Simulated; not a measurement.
# A two-dimensional sheet of SnSe₂: a line through an energy map

Aim: follow the energy of a two-dimensional sheet of SnSe₂ (3 atoms in the cell) along one coordinate, thickness: height of Se3 above Se1, all heights scaled alike, with the other held at lattice constant a of the sheet (both vectors scaled alike) = 3.749 Å.

The COD entry's cell or inner coordinates are ideal or old and differ from later refinements, so a difference from it is no clean test against experiment.

Method: DFT PBE+D3(BJ), scalar-relativistic, plane waves, PAW.

18 further runs of the same task are left out: 18 set aside as unsound or not needed.

## 1. The starting structure

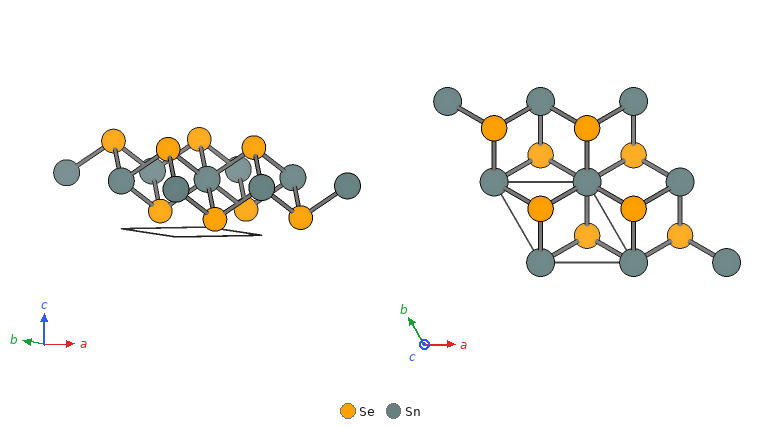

The starting structure, seen from the side (left, normal up) and from above (right) (selenium orange, tin teal; 2×2 surface cells, with atoms on the cell's edges repeated; the outline under the slab is one cell, and the vacuum is left out).

Structure file:

```cif
data_structure
_symmetry_space_group_name_H-M 'P 1'
_symmetry_Int_Tables_number 1
_cell_length_a 3.7490
_cell_length_b 3.7490
_cell_length_c 32.3737
_cell_angle_alpha 90.000
_cell_angle_beta 90.000
_cell_angle_gamma 120.000
_cell_volume 394.05
loop_
_atom_site_label
_atom_site_type_symbol
_atom_site_fract_x
_atom_site_fract_y
_atom_site_fract_z
_atom_site_occupancy
Se1 Se 0.66667 0.33333 0.45442 1
Sn1 Sn 0.00000 0.00000 0.50000 1
Se2 Se 0.33333 0.66667 0.54558 1
```

This is the geometry of the first run shown, built on a cell relaxed beforehand with the same method.

## 2. Plan of the line

Atoms count from 1 in the order of the input.

The lattice constant and the thickness of a sheet are varied, nothing relaxed.

First coordinate, lattice constant a of the sheet (both vectors scaled alike): 7 values from 3.596 to 4.055 Å. Second coordinate, thickness: height of Se3 above Se1, all heights scaled alike: 7 values from 2.951 to 3.450 Å.

Nothing else is relaxed. Points are written as (first, second).

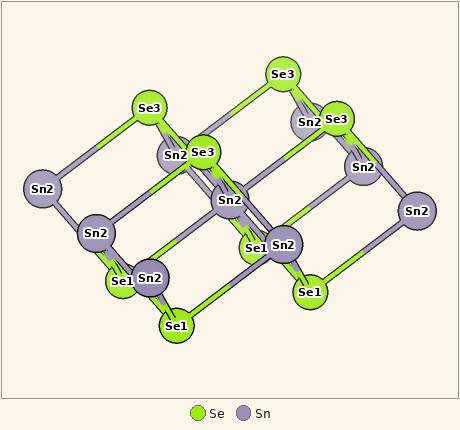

The geometry at (3.749 Å, 2.951 Å).

## 3. Point (3.749 Å, 2.951 Å)

The sheet is isolated along c: the input cuts the Coulomb interaction between periodic copies.

The input, input.yaml:

```yaml
crystal:
  lattice:
    - [3.749, 0.0, 0.0]
    - [-1.8745, 3.2467292388, 0.0]
    - [0.0, 0.0, 32.3737046298]
  atoms:
    - { symbol: Se, position: [0.6666666667, 0.3333333333, 0.4544228868] }
    - { symbol: Sn, position: [0.0, 0.0, 0.5] }
    - { symbol: Se, position: [0.3333333333, 0.6666666667, 0.5455771132] }
  periodic: [true, true, false]
basis:
  ecutwfc: 420
kpoints:
  mp_grid: { grid: [9, 9, 1] }
hamiltonian:
  xc: pbe
  dispersion: d3bj
scf:
  occupations: { method: gaussian, width: 0.02 }
output:
  forces: true
  stress: true
  eigenvalues: true
```

On the command line:

```sh
dft run input.yaml --threads 1 --pin off --max-ram 3072MiB --backend cpu --events-out ev --progress --plain --runs-dir out
```

The program printed:

```text
Warning: RAYON_NUM_THREADS=1 ignored (pool sized by the plan → 1); use --threads N
Engine: dft, aarch64-unknown-linux-gnu
Pseudopotentials: kind: paw
Pseudopotential: Se, paw, valence charge 16, recommended cutoff 420 eV (normal), Se.paw
Pseudopotential: Sn, paw, valence charge 14, recommended cutoff 420 eV (normal), Sn.paw
Functional definition: PBE
  parameter kappa = 0.804
  parameter beta = 0.06672455060314922
  exchange = pbe_x(kappa = kappa, mu = beta*pi^2/3)
  correlation = pbe_c(beta = beta)
Crystal: 3 atoms, lattice volume = 394.052 Å³
Basis set: ecut = 420 eV, 7741 PW (Γ), exchange–correlation on 54×54×450 points (8 copies of the dense FFT grid, shifted against one another)
Bands: 28, of which v1, the nominal top of the filled ones, is band 23 counted from 1 (22 counted from 0)
Symmetry: 12 space group operations
Space group: P-3m1 (ITA 164), of the structure as read, at distance tolerance 7.3e-5 Å
k-points: 12 of 81
Non-local potential: Se, projectors of the file, l = 0: 2, l = 1: 2, l = 2: 3, l = 3: 1
Non-local potential: Sn, projectors of the file, l = 0: 2, l = 1: 2, l = 2: 2, l = 3: 2
PAW form: soft (Blöchl's): semilocal exchange-correlation on the pseudo side does not see the compensation charge
PAW one-centre angular grid: Se, 590 points (default); XC on 64 Gauss nodes
PAW one-centre angular grid: Sn, 590 points (default); XC on 64 Gauss nodes
Initial density: superposition of atomic densities (neutral atoms: chi_scale 0, normalization atom), corrected by the library's trained network
Initial wavefunctions: pseudopotential atomic-orbital guess
Functional: x = pbe(κ = 0.804, μ = 0.2195149727645171), c = pbe(β = 0.06672455060314922)
SCF iter   1: F=—  HF=-16963.864748 eV  |F-HF|=—  |Δ(HF+E_count)|=         —  Δρ=7.02e-4  dr2=3.31e-3  ethr=1.77e-3  ⟨swp⟩=16.6  Hψ=2539  notcnv=0
preconditioner: auto → Resta (q_TF=auto, 1.907 Å⁻¹)  ε∞=1.5  [insulator: Δε(μ)=1.173 eV  Ē_g=10.245 eV  σ=0.020 eV  W_gap=1.00  n_scr=18 (ndim 8)  ℏωp=7.5 eV  f_vac=0.794  D(μ)=0.00/eV (n_scr^D=0)  ε∞_Penn≈1.5  vacuum switching on, ρ_ref=7.6e-3 e/Å³]
SCF iter   2: F=—  HF=-16963.862306 eV  |F-HF|=—  |Δ(HF+E_count)|=   2.44e-3  Δρ=3.73e-4  dr2=7.28e-4  ethr=7.20e-6  ⟨swp⟩=5.1  Hψ=1081  notcnv=0  defer=12
SCF iter   3: F=—  HF=-16963.862710 eV  |F-HF|=—  |Δ(HF+E_count)|=   4.04e-4  Δρ=1.71e-4  dr2=9.66e-5  ethr=1.58e-6  ⟨swp⟩=3.2  Hψ=531  notcnv=0  defer=12
SCF iter   4: F=—  HF=-16963.862961 eV  |F-HF|=—  |Δ(HF+E_count)|=   2.51e-4  Δρ=8.59e-5  dr2=2.23e-5  ethr=2.10e-7  ⟨swp⟩=2.8  Hψ=583  notcnv=0  defer=12
SCF iter   5: F=—  HF=-16963.863003 eV  |F-HF|=—  |Δ(HF+E_count)|=   4.17e-5  Δρ=3.32e-5  dr2=4.20e-6  ethr=4.85e-8  ⟨swp⟩=2.6  Hψ=466  notcnv=0  defer=12
SCF iter   6: F=—  HF=-16963.863007 eV  |F-HF|=—  |Δ(HF+E_count)|=   3.81e-6  Δρ=5.82e-6  dr2=1.16e-7  ethr=9.14e-9  ⟨swp⟩=3.0  Hψ=572  notcnv=0  defer=12
SCF iter   7: F=-16963.863007 eV  HF=-16963.863007 eV  |F-HF|=2.14e-8  |Δ(HF+E_count)|=   3.79e-8  Δρ=8.96e-7  dr2=3.27e-9  ethr=2.17e-10  ⟨swp⟩=17.4  Hψ=1806  notcnv=0
SCF 1 converged in 7 iterations: F = -16963.863007 eV  dr2 = 3.27e-9
SCF converged after 7 iterations
Free energy (F): -16963.863007 eV
Harris-Foulkes:  -16963.863007 eV  (|F-HF|=2.14e-8)
Internal energy: -16963.863007 eV  (E = F + TS)
E sigma→0 (E₀):  -16963.863007 eV
Fermi energy:    -5.528843 eV
--- Per-component energies (eV) ---
  E_band       = -1505.735069
  E_kinetic    = 429.773542
  E_local      = -108968.178322  (includes V_loc(G=0)·N_el)
  E_nonlocal   = -1222.692399
  E_hartree    = 54236.971023
  E_xc         = -591.564400
  E_vxc        = -293.681808  (∫ρ·V_xc dr)
  E_paw        = -7964.001406  (= ΣΔE_a)
  E_vpaw       = 75.101860  (= ΣTr[D̂ρ^β])
  E_aug_tail   = -0.001149  (compensation charges beyond the density's cutoff)
  E_ewald      = 47116.640234
  E_disp       = -0.810130  (pairwise vdW)
  E_smearing   = -0.000000  (= −TS)
  E_closure    = -0.000000  (closes the sum)
  Σ components = -16963.863007   (vs F -16963.863007, Δ=0.00e0)
--- Forces (eV/Å), atoms counted from 1 ---
  atom   1  Se     0.00000000    -0.00000000    -1.69842875
  atom   2  Sn     0.00000000     0.00000000     0.00000000
  atom   3  Se     0.00000000     0.00000000     1.69842875
  max |Σ_I F_I| component: 9.25e-18 eV/Å
--- 2D stress c σ (N/m, compression-positive) ---
        4.966056       0.000000       0.000000
        0.000000       4.966056       0.000000
        0.000000       0.000000       0.000000
  P = ½ c Tr σ = 4.9661 N/m
--- Band table (eV; the first three rows and the last of 12) ---
  k-point 0: bands = ["-52.7101", "-52.7101", "-52.7100", "-52.7100", "-52.6625", "-52.6625", "-52.6618", "-52.6618", "-52.6437", "-52.6435", "-27.2649", "-27.2649", "-27.2115", "-27.1935", "-27.1935", "-20.2621", "-18.4658", "-11.4324", "-7.0457", "-6.7399", "-6.7399", "-6.2578", "-6.2578", "-4.0594", "-2.9519", "-1.2971", "-1.2971", "-0.4326"]
  k-point 1: bands = ["-52.7101", "-52.7101", "-52.7100", "-52.7100", "-52.6625", "-52.6625", "-52.6619", "-52.6618", "-52.6437", "-52.6435", "-27.2733", "-27.2597", "-27.2071", "-27.1968", "-27.1924", "-20.1279", "-18.3677", "-11.4810", "-7.8470", "-7.1923", "-6.9782", "-6.8671", "-6.1169", "-3.4431", "-2.2705", "-1.3711 (-1.3711°)", "-0.9441", "-0.2892"]
  k-point 2: bands = ["-52.7101", "-52.7100", "-52.7098", "-52.7097", "-52.6625", "-52.6625", "-52.6620", "-52.6619", "-52.6435", "-52.6434", "-27.2967", "-27.2490", "-27.2077", "-27.1915", "-27.1870", "-19.7385", "-18.1163", "-11.8125", "-9.3004", "-7.8960", "-7.8747", "-6.8215", "-6.1405", "-3.6772", "-1.7343", "-0.4018 (-0.4018°)", "-0.2113", "0.0226"]
  k-point 11: bands = ["-52.7097", "-52.7096", "-52.7096", "-52.7095", "-52.6627", "-52.6623", "-52.6623", "-52.6619", "-52.6431", "-52.6431", "-27.2945", "-27.2945", "-27.1906", "-27.1906", "-27.1692", "-17.9057", "-17.9057", "-13.6891", "-10.1190", "-10.1190", "-9.6673", "-6.8316", "-6.8316", "-3.5781", "-0.1104", "-0.1104", "1.2588", "1.9370"]
  ° read free of the cell's end (the report's vacuum.weakly_bound_levels)
```

It took 7.1 s on 1 thread of Arm Neoverse V2, shared host; peak memory 0.55 GiB.

From the log: gap on the mesh 1.18 eV; ionisation potential 6.12 eV; electron affinity 4.94 eV.

## 4. Grid point (3.749 Å, 3.034 Å)

Changes to input.yaml since step 3:

```diff
@@ -6,5 +6,5 @@
   atoms:
-    - { symbol: Se, position: [0.6666666667, 0.3333333333, 0.4544228868] }
+    - { symbol: Se, position: [0.6666666667, 0.3333333333, 0.4531409822] }
     - { symbol: Sn, position: [0.0, 0.0, 0.5] }
-    - { symbol: Se, position: [0.3333333333, 0.6666666667, 0.5455771132] }
+    - { symbol: Se, position: [0.3333333333, 0.6666666667, 0.5468590178] }
   periodic: [true, true, false]
```

On the command line:

```sh
dft run input.yaml --threads 1 --pin off --max-ram 3072MiB --backend cpu --events-out ev --progress --plain --runs-dir out
```

The program printed:

```text
Warning: RAYON_NUM_THREADS=1 ignored (pool sized by the plan → 1); use --threads N
[... 9 set-up lines as earlier in the session ...]
Crystal: 3 atoms, lattice volume = 394.052 Å³
Basis set: ecut = 420 eV, 7741 PW (Γ), exchange–correlation on 54×54×450 points (8 copies of the dense FFT grid, shifted against one another)
Bands: 28, of which v1, the nominal top of the filled ones, is band 23 counted from 1 (22 counted from 0)
[... 2 set-up lines as earlier in the session ...]
k-points: 12 of 81
[... 8 set-up lines as earlier in the session ...]
SCF iter   1: F=—  HF=-16963.983977 eV  |F-HF|=—  |Δ(HF+E_count)|=         —  Δρ=6.72e-4  dr2=3.07e-3  ethr=1.77e-3  ⟨swp⟩=16.5  Hψ=2506  notcnv=0
preconditioner: auto → Resta (q_TF=auto, 1.907 Å⁻¹)  ε∞=1.5  [insulator: Δε(μ)=1.052 eV  Ē_g=10.115 eV  σ=0.020 eV  W_gap=1.00  n_scr=18 (ndim 8)  ℏωp=7.5 eV  f_vac=0.791  D(μ)=0.00/eV (n_scr^D=0)  ε∞_Penn≈1.5  vacuum switching on, ρ_ref=7.4e-3 e/Å³]
SCF iter   2: F=—  HF=-16963.982222 eV  |F-HF|=—  |Δ(HF+E_count)|=   1.76e-3  Δρ=3.47e-4  dr2=5.76e-4  ethr=6.68e-6  ⟨swp⟩=5.0  Hψ=1067  notcnv=0  defer=12
SCF iter   3: F=—  HF=-16963.982681 eV  |F-HF|=—  |Δ(HF+E_count)|=   4.59e-4  Δρ=1.69e-4  dr2=8.64e-5  ethr=1.25e-6  ⟨swp⟩=3.2  Hψ=529  notcnv=0  defer=12
SCF iter   4: F=—  HF=-16963.982944 eV  |F-HF|=—  |Δ(HF+E_count)|=   2.63e-4  Δρ=6.46e-5  dr2=1.24e-5  ethr=1.88e-7  ⟨swp⟩=2.9  Hψ=580  notcnv=0  defer=12
SCF iter   5: F=—  HF=-16963.982967 eV  |F-HF|=—  |Δ(HF+E_count)|=   2.24e-5  Δρ=1.81e-5  dr2=1.28e-6  ethr=2.69e-8  ⟨swp⟩=3.1  Hψ=546  notcnv=0  defer=12
SCF iter   6: F=-16963.982968 eV  HF=-16963.982968 eV  |F-HF|=1.05e-7  |Δ(HF+E_count)|=   1.29e-6  Δρ=2.21e-6  dr2=2.04e-8  ethr=2.17e-10  ⟨swp⟩=15.9  Hψ=2138  notcnv=0
SCF 1 converged in 6 iterations: F = -16963.982968 eV  dr2 = 2.04e-8
SCF converged after 6 iterations
Free energy (F): -16963.982968 eV
Harris-Foulkes:  -16963.982968 eV  (|F-HF|=1.05e-7)
Internal energy: -16963.982968 eV  (E = F + TS)
E sigma→0 (E₀):  -16963.982968 eV
Fermi energy:    -5.486370 eV
--- Per-component energies (eV) ---
  E_band       = -1503.128405
  E_kinetic    = 428.378650
  E_local      = -108418.573068  (includes V_loc(G=0)·N_el)
  E_nonlocal   = -1222.598912
  E_hartree    = 53963.802530
  E_xc         = -591.029019
  E_vxc        = -292.953570  (∫ρ·V_xc dr)
  E_paw        = -7963.997981  (= ΣΔE_a)
  E_vpaw       = 75.001321  (= ΣTr[D̂ρ^β])
  E_aug_tail   = -0.001169  (compensation charges beyond the density's cutoff)
  E_ewald      = 46840.839465
  E_disp       = -0.803466  (pairwise vdW)
  E_smearing   = -0.000000  (= −TS)
  E_closure    = -0.000000  (closes the sum)
  Σ components = -16963.982968   (vs F -16963.982968, Δ=0.00e0)
--- Forces (eV/Å), atoms counted from 1 ---
  atom   1  Se    -0.00000000    -0.00000000    -1.19528981
  atom   2  Sn     0.00000000     0.00000000     0.00000000
  atom   3  Se    -0.00000000     0.00000000     1.19528981
  max |Σ_I F_I| component: 9.25e-18 eV/Å
--- 2D stress c σ (N/m, compression-positive) ---
        3.871224       0.000000       0.000000
        0.000000       3.871224       0.000000
        0.000000       0.000000       0.000000
  P = ½ c Tr σ = 3.8712 N/m
--- Band table (eV; the first three rows and the last of 12) ---
  k-point 0: bands = ["-52.6755", "-52.6755", "-52.6755", "-52.6755", "-52.6380", "-52.6380", "-52.6374", "-52.6374", "-52.6229", "-52.6227", "-27.1985", "-27.1985", "-27.1481", "-27.1326", "-27.1326", "-20.0644", "-18.4090", "-11.5204", "-7.1166", "-6.5838", "-6.5838", "-6.1267", "-6.1267", "-4.0409", "-2.8275", "-1.2270", "-1.2270", "-0.4115"]
  k-point 1: bands = ["-52.6755", "-52.6755", "-52.6755", "-52.6754", "-52.6380", "-52.6379", "-52.6375", "-52.6374", "-52.6229", "-52.6227", "-27.2060", "-27.1931", "-27.1440", "-27.1362", "-27.1319", "-19.9324", "-18.3121", "-11.5544", "-7.6748", "-7.0431", "-7.0127", "-6.7634", "-6.0141", "-3.4455", "-2.1647", "-1.3272 (-1.3272°)", "-0.8920", "-0.2740"]
  k-point 2: bands = ["-52.6755", "-52.6755", "-52.6752", "-52.6752", "-52.6380", "-52.6380", "-52.6376", "-52.6375", "-52.6227", "-52.6226", "-27.2269", "-27.1818", "-27.1468", "-27.1297", "-27.1275", "-19.5505", "-18.0625", "-11.8184", "-9.1434", "-7.8270", "-7.6737", "-6.8690", "-6.0650", "-3.6771", "-1.7234", "-0.3975 (-0.3975°)", "-0.2270", "0.0399"]
  k-point 11: bands = ["-52.6751", "-52.6750", "-52.6750", "-52.6750", "-52.6382", "-52.6379", "-52.6379", "-52.6375", "-52.6224", "-52.6224", "-27.2233", "-27.2233", "-27.1316", "-27.1316", "-27.1079", "-17.8022", "-17.8022", "-13.4911", "-9.9870", "-9.9870", "-9.5715", "-6.8538", "-6.8538", "-3.7368", "-0.3021", "-0.3021", "1.1268", "2.1085"]
  ° read free of the cell's end (the report's vacuum.weakly_bound_levels)
```

Wall time 6.9 s (1 thread of Arm Neoverse V2, shared host); peak memory 0.55 GiB.

This gives gap on the mesh 1.06 eV; ionisation potential 6.01 eV; electron affinity 4.96 eV.

## 5. Grid point (3.749 Å, 3.118 Å)

Changes to input.yaml since step 4:

```diff
@@ -6,5 +6,5 @@
   atoms:
-    - { symbol: Se, position: [0.6666666667, 0.3333333333, 0.4531409822] }
+    - { symbol: Se, position: [0.6666666667, 0.3333333333, 0.451843633] }
     - { symbol: Sn, position: [0.0, 0.0, 0.5] }
-    - { symbol: Se, position: [0.3333333333, 0.6666666667, 0.5468590178] }
+    - { symbol: Se, position: [0.3333333333, 0.6666666667, 0.548156367] }
   periodic: [true, true, false]
```

On the command line:

```sh
dft run input.yaml --threads 1 --pin off --max-ram 3072MiB --backend cpu --events-out ev --progress --plain --runs-dir out
```

The program printed:

```text
Warning: RAYON_NUM_THREADS=1 ignored (pool sized by the plan → 1); use --threads N
[... 9 set-up lines as earlier in the session ...]
Crystal: 3 atoms, lattice volume = 394.052 Å³
Basis set: ecut = 420 eV, 7741 PW (Γ), exchange–correlation on 54×54×450 points (8 copies of the dense FFT grid, shifted against one another)
Bands: 28, of which v1, the nominal top of the filled ones, is band 23 counted from 1 (22 counted from 0)
[... 2 set-up lines as earlier in the session ...]
k-points: 12 of 81
[... 8 set-up lines as earlier in the session ...]
SCF iter   1: F=—  HF=-16964.063669 eV  |F-HF|=—  |Δ(HF+E_count)|=         —  Δρ=6.69e-4  dr2=3.26e-3  ethr=1.77e-3  ⟨swp⟩=16.3  Hψ=2444  notcnv=0
preconditioner: auto → Resta (q_TF=auto, 1.907 Å⁻¹)  ε∞=1.6  [insulator: Δε(μ)=0.930 eV  Ē_g=9.982 eV  σ=0.020 eV  W_gap=1.00  n_scr=18 (ndim 8)  ℏωp=7.5 eV  f_vac=0.789  D(μ)=0.00/eV (n_scr^D=0)  ε∞_Penn≈1.6  vacuum switching on, ρ_ref=7.2e-3 e/Å³]
SCF iter   2: F=—  HF=-16964.061948 eV  |F-HF|=—  |Δ(HF+E_count)|=   1.72e-3  Δρ=3.50e-4  dr2=6.95e-4  ethr=7.10e-6  ⟨swp⟩=4.9  Hψ=1074  notcnv=0  defer=12
SCF iter   3: F=—  HF=-16964.062325 eV  |F-HF|=—  |Δ(HF+E_count)|=   3.77e-4  Δρ=1.84e-4  dr2=9.06e-5  ethr=1.51e-6  ⟨swp⟩=2.8  Hψ=486  notcnv=0  defer=12
SCF iter   4: F=—  HF=-16964.062677 eV  |F-HF|=—  |Δ(HF+E_count)|=   3.52e-4  Δρ=7.93e-5  dr2=1.81e-5  ethr=1.97e-7  ⟨swp⟩=3.2  Hψ=596  notcnv=0  defer=12
SCF iter   5: F=—  HF=-16964.062716 eV  |F-HF|=—  |Δ(HF+E_count)|=   3.90e-5  Δρ=2.45e-5  dr2=2.05e-6  ethr=3.94e-8  ⟨swp⟩=3.0  Hψ=510  notcnv=0  defer=12
SCF iter   6: F=-16964.062718 eV  HF=-16964.062718 eV  |F-HF|=1.50e-8  |Δ(HF+E_count)|=   2.07e-6  Δρ=4.64e-6  dr2=7.45e-8  ethr=2.17e-10  ⟨swp⟩=16.1  Hψ=2189  notcnv=0
SCF 1 converged in 6 iterations: F = -16964.062718 eV  dr2 = 7.45e-8
SCF converged after 6 iterations
Free energy (F): -16964.062718 eV
Harris-Foulkes:  -16964.062718 eV  (|F-HF|=1.50e-8)
Internal energy: -16964.062718 eV  (E = F + TS)
E sigma→0 (E₀):  -16964.062718 eV
Fermi energy:    -5.445042 eV
--- Per-component energies (eV) ---
  E_band       = -1500.523766
  E_kinetic    = 427.034261
  E_local      = -107859.254462  (includes V_loc(G=0)·N_el)
  E_nonlocal   = -1222.517021
  E_hartree    = 53685.750874
  E_xc         = -590.508815
  E_vxc        = -292.242772  (∫ρ·V_xc dr)
  E_paw        = -7963.968077  (= ΣΔE_a)
  E_vpaw       = 74.944910  (= ΣTr[D̂ρ^β])
  E_aug_tail   = -0.001190  (compensation charges beyond the density's cutoff)
  E_ewald      = 46560.198281
  E_disp       = -0.796567  (pairwise vdW)
  E_smearing   = -0.000000  (= −TS)
  E_closure    = -0.000000  (closes the sum)
  Σ components = -16964.062718   (vs F -16964.062718, Δ=0.00e0)
--- Forces (eV/Å), atoms counted from 1 ---
  atom   1  Se     0.00000000    -0.00000000    -0.70746138
  atom   2  Sn     0.00000000     0.00000000     0.00000000
  atom   3  Se    -0.00000000     0.00000000     0.70746138
  max |Σ_I F_I| component: 9.25e-18 eV/Å
--- 2D stress c σ (N/m, compression-positive) ---
        2.917714       0.000000       0.000000
        0.000000       2.917714       0.000000
        0.000000       0.000000       0.000000
  P = ½ c Tr σ = 2.9177 N/m
--- Band table (eV; the first three rows and the last of 12) ---
  k-point 0: bands = ["-52.6405", "-52.6405", "-52.6404", "-52.6404", "-52.6131", "-52.6131", "-52.6127", "-52.6127", "-52.6019", "-52.6017", "-27.1362", "-27.1362", "-27.0875", "-27.0740", "-27.0740", "-19.8698", "-18.3475", "-11.6047", "-7.1873", "-6.4289", "-6.4289", "-5.9977", "-5.9977", "-4.0340", "-2.7006", "-1.1547", "-1.1547", "-0.3947"]
  k-point 1: bands = ["-52.6405", "-52.6404", "-52.6404", "-52.6403", "-52.6131", "-52.6131", "-52.6127", "-52.6127", "-52.6018", "-52.6016", "-27.1425", "-27.1305", "-27.0836", "-27.0779", "-27.0737", "-19.7400", "-18.2519", "-11.6253", "-7.5046", "-7.1145", "-6.8354", "-6.6499", "-5.9108", "-3.4594", "-2.0609", "-1.2843 (-1.2843°)", "-0.8404", "-0.2642"]
  k-point 2: bands = ["-52.6404", "-52.6404", "-52.6401", "-52.6401", "-52.6131", "-52.6131", "-52.6128", "-52.6127", "-52.6017", "-52.6015", "-27.1609", "-27.1184", "-27.0886", "-27.0706", "-27.0704", "-19.3660", "-18.0045", "-11.8283", "-8.9824", "-7.7583", "-7.4757", "-6.9098", "-5.9863", "-3.6840", "-1.7256", "-0.3941 (-0.3941°)", "-0.2460", "0.0554"]
  k-point 11: bands = ["-52.6401", "-52.6400", "-52.6400", "-52.6400", "-52.6133", "-52.6130", "-52.6130", "-52.6128", "-52.6013", "-52.6013", "-27.1555", "-27.1555", "-27.0755", "-27.0755", "-27.0491", "-17.7008", "-17.7008", "-13.2952", "-9.8524", "-9.8524", "-9.4697", "-6.8702", "-6.8702", "-3.8925", "-0.4971", "-0.4971", "0.9895", "2.2737"]
  ° read free of the cell's end (the report's vacuum.weakly_bound_levels)
```

Run time: 7.4 s. Hardware: 1 thread of Arm Neoverse V2, shared host; peak memory 0.55 GiB.

Read from this run: gap on the mesh 0.93 eV; ionisation potential 5.91 eV; electron affinity 4.98 eV.

[end of part 1 of 2]
